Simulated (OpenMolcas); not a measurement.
**Mn⁴⁺: multiconfigurational calculation**

- system: Mn⁴⁺, among 5 point charges of −1 e at 2.03 Å, trigonal bipyramid (D3h), axial distortion 0.92, whose field is part of the energies.
- method: state-averaged SS-CASPT2, IPEA shift 0.25, imaginary shift 0.1 hartree, closed shells 3s 3p correlated, active space 3 electrons in the shell 3d, basis ANO-RCC-VTZP, DKH2 scalar Hamiltonian, spin-orbit coupling by RASSI with atomic mean-field integrals (OpenMolcas)

**The input**
```
&GATEWAY
Coord
1

Mn 0.0 0.0 0.0
Basis=ANO-RCC-VTZP
Group=NoSym
NoMove
AngMom=0.0 0.0 0.0
AMFI
XField
5 Angstrom 0
2.030000 0.000000 0.000000 -1.000000
-1.015000 1.758032 0.000000 -1.000000
-1.015000 -1.758032 0.000000 -1.000000
0.000000 0.000000 1.867600 -1.000000
0.000000 0.000000 -1.867600 -1.000000
&SEWARD
&RASSCF
FileOrb=start.orb
Symmetry=1
Spin=4
nActEl=3 0 0
Inactive=9
Ras2=5
CIRoot=10 10 1
SDav=10
CIMx=300
Iter=120 100
PrWF=0.3
OrbListing=Nothing
MaxOrb=0
>>> COPY $Project.JobIph JOB001
&RASSCF
FileOrb=start.orb
Symmetry=1
Spin=2
nActEl=3 0 0
Inactive=9
Ras2=5
CIRoot=40 40 1
SDav=40
CIMx=300
Iter=120 100
PrWF=0.3
OrbListing=Nothing
MaxOrb=0
>>> COPY $Project.JobIph JOB002
&RASSI
NrOfJobIphs=2 10 40
1 2 3 4 5 6 7 8 9 10
1 2 3 4 5 6 7 8 9 10 11 12 13 14 15 16 17 18 19 20 21 22 23 24 25 26 27
28 29 30 31 32 33 34 35 36 37 38 39 40
IphNames
JOB001
JOB002
EJob
SpinOrbit
DIPRint=1.0
SOCoupling=1000.0
Subsets=2
Property=9
'ANGMOM' 1 'ANGMOM' 2 'ANGMOM' 3 'MLTPL  1' 1 'MLTPL  1' 2 'MLTPL  1' 3
'AMFI' 1 'AMFI' 2 'AMFI' 3
SOProperty=3
'ANGMOM' 1 'ANGMOM' 2 'ANGMOM' 3
>>> COPY JOB001 $Project.JobIph
&CASPT2
Multistate=10 1 2 3 4 5 6 7 8 9 10
NoMult
Frozen=5
IPEA=0.25
Imaginary=0.1
MaxIter=60
WThr=0.0 0.3 0.05
PrWF=0.5
NoMix
>>> COPY JOB002 $Project.JobIph
&CASPT2
Multistate=40 1 2 3 4 5 6 7 8 9 10 11 12 13 14 15 16 17 18 19 20 21 22
23 24 25 26 27 28 29 30 31 32 33 34 35 36 37 38 39 40
NoMult
Frozen=5
IPEA=0.25
Imaginary=0.1
MaxIter=60
WThr=0.0 0.3 0.05
PrWF=0.5
NoMix
```

The file start.orb holds starting orbitals from an earlier step. A driver script formed the levels outside the program, from RASSI's spin-orbit matrix and the CASPT2 energies (for multi-state variants, the effective Hamiltonian), averaged over the components of each term or state. The log and the time are those of the CASPT2 step.

**The program's output (extracts)**
```
--- CASPT2 ---
Orbital specifications:
      -----------------------

      Symmetry species                           1
                                                 a
      Frozen orbitals                            5
      Inactive orbitals                          4
      Active orbitals                            5
      Secondary orbitals                        45
      Deleted orbitals                           0
      Number of basis functions                 59
Type of calculation                        SS-CASPT2
      Fock operator                              state-specific
      IPEA shift                                 0.25
      Real shift                                 0.00
      Imaginary shift                            0.10
      The input orbitals will be transformed to quasi-canonical
Reference energy:       -1158.9596804066
      E2 (Non-variational):      -0.3235961206
      Shift correction:          -0.0000541987
      E2 (Variational):          -0.3236503194
      Total energy:           -1159.2833307260
      Residual norm:              0.0000002656
      Reference weight:           0.96290
      Contributions to the CASPT2 correlation energy
      Active & Virtual Only:         -0.0188361439
      One Inactive Excited:          -0.1486370115
      Two Inactive Excited:          -0.1561229653
Reference energy:       -1158.9596804046
      E2 (Non-variational):      -0.3236495792
      Shift correction:          -0.0000542729
      E2 (Variational):          -0.3237038520
      Total energy:           -1159.2833842567
      Residual norm:              0.0000002659
      Reference weight:           0.96288
      Contributions to the CASPT2 correlation energy
      Active & Virtual Only:         -0.0188361438
      One Inactive Excited:          -0.1486904701
      Two Inactive Excited:          -0.1561229652
::    CASPT2 Root  1     Total energy:  -1159.28333073
::    CASPT2 Root  2     Total energy:  -1159.28338426
::    CASPT2 Root  3     Total energy:  -1159.28454440
::    CASPT2 Root  4     Total energy:  -1159.28454440
::    CASPT2 Root  5     Total energy:  -1159.28034720
::    CASPT2 Root  6     Total energy:  -1159.27875746
::    CASPT2 Root  7     Total energy:  -1159.27874792
::    CASPT2 Root  8     Total energy:  -1159.21005585
::    CASPT2 Root  9     Total energy:  -1159.21005586
::    CASPT2 Root 10     Total energy:  -1159.19770445
--- CASPT2 ---
Orbital specifications:
      -----------------------

      Symmetry species                           1
                                                 a
      Frozen orbitals                            5
      Inactive orbitals                          4
      Active orbitals                            5
      Secondary orbitals                        45
      Deleted orbitals                           0
      Number of basis functions                 59
Type of calculation                        SS-CASPT2
      Fock operator                              state-specific
      IPEA shift                                 0.25
      Real shift                                 0.00
      Imaginary shift                            0.10
      The input orbitals will be transformed to quasi-canonical
Reference energy:       -1158.8658765951
      E2 (Non-variational):      -0.3395998279
      Shift correction:          -0.0000647791
      E2 (Variational):          -0.3396646070
      Total energy:           -1159.2055412021
      Residual norm:              0.0000004204
      Reference weight:           0.95928
      Contributions to the CASPT2 correlation energy
      Active & Virtual Only:         -0.0255276038
      One Inactive Excited:          -0.1547016263
      Two Inactive Excited:          -0.1593705978
Reference energy:       -1158.8658765951
      E2 (Non-variational):      -0.3396138838
      Shift correction:          -0.0000647886
      E2 (Variational):          -0.3396786724
      Total energy:           -1159.2055552675
      Residual norm:              0.0000004202
      Reference weight:           0.95928
      Contributions to the CASPT2 correlation energy
      Active & Virtual Only:         -0.0255269251
      One Inactive Excited:          -0.1546866314
      Two Inactive Excited:          -0.1594003273
::    CASPT2 Root  1     Total energy:  -1159.20554120
::    CASPT2 Root  2     Total energy:  -1159.20555527
::    CASPT2 Root  3     Total energy:  -1159.20189595
::    CASPT2 Root  4     Total energy:  -1159.20187186
::    CASPT2 Root  5     Total energy:  -1159.20253418
::    CASPT2 Root  6     Total energy:  -1159.20252473
::    CASPT2 Root  7     Total energy:  -1159.20163742
::    CASPT2 Root  8     Total energy:  -1159.20163742
::    CASPT2 Root  9     Total energy:  -1159.20148163
::    CASPT2 Root 10     Total energy:  -1159.17756456
::    CASPT2 Root 11     Total energy:  -1159.17756453
::    CASPT2 Root 12     Total energy:  -1159.18108061
::    CASPT2 Root 13     Total energy:  -1159.17161110
::    CASPT2 Root 14     Total energy:  -1159.17168994
::    CASPT2 Root 15     Total energy:  -1159.17991506
::    CASPT2 Root 16     Total energy:  -1159.17991505
::    CASPT2 Root 17     Total energy:  -1159.16776521
::    CASPT2 Root 18     Total energy:  -1159.16775325
::    CASPT2 Root 19     Total energy:  -1159.16800894
::    CASPT2 Root 20     Total energy:  -1159.16789627
::    CASPT2 Root 21     Total energy:  -1159.16705187
::    CASPT2 Root 22     Total energy:  -1159.16705200
::    CASPT2 Root 23     Total energy:  -1159.16550208
::    CASPT2 Root 24     Total energy:  -1159.17450944
::    CASPT2 Root 25     Total energy:  -1159.16695615
::    CASPT2 Root 26     Total energy:  -1159.16695613
::    CASPT2 Root 27     Total energy:  -1159.16321278
::    CASPT2 Root 28     Total energy:  -1159.16324850
::    CASPT2 Root 29     Total energy:  -1159.09895044
::    CASPT2 Root 30     Total energy:  -1159.09893072
```

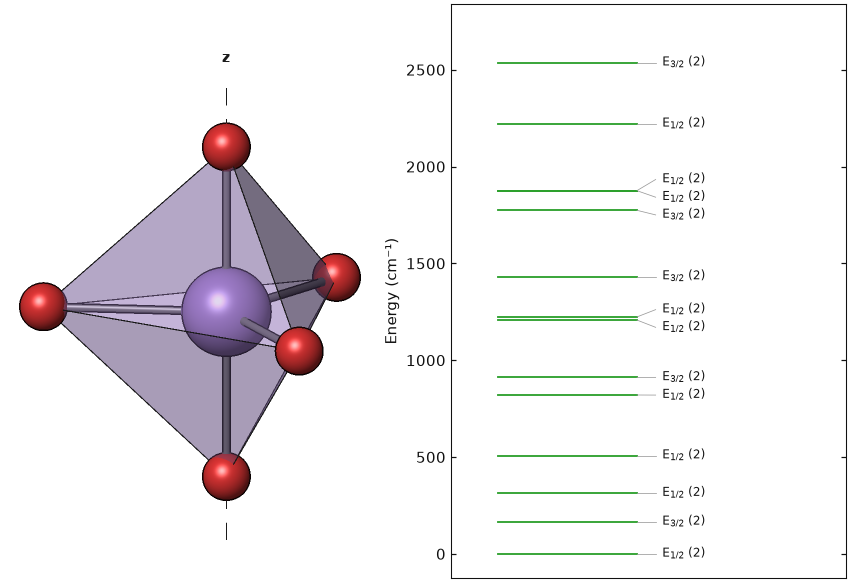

**Figure 1.** Mn⁴⁺ (3d³) among 5 point charges of −1 e at 2.03 Å, arranged as: trigonal bipyramid (D3h), axial distortion 0.92, with its levels. Labels give the representation in O, Td, D4 or D3 as the site allows (double group for half-integer spin) where it could be assigned and, in brackets, the degeneracy; spin-free states, where drawn, share the zero of the spin-orbit levels. The ground level is E₁/₂, a Kramers doublet, 100 % from states of spin multiplicity 4. Its principal g values are 0.07, 0.72 and 0.72, easy-plane. The next level lies at 165 cm⁻¹ (E₃/₂).

**Summary**

- outcome: converged
- energy of the lowest spin-free term: −1159.28454 hartree
- energy of the lowest spin-orbit level: −1159.28753 hartree
- CASPT2 correlation energy: −0.3249 hartree
- largest spread among components of a term: 44.8 cm⁻¹
- lowest reference weight: 0.954
- hardware: 1 CPU thread, shared host
- wall time: 13 s

**Notes**

Limits: point charges lack covalency, field too small at true ligand charges.
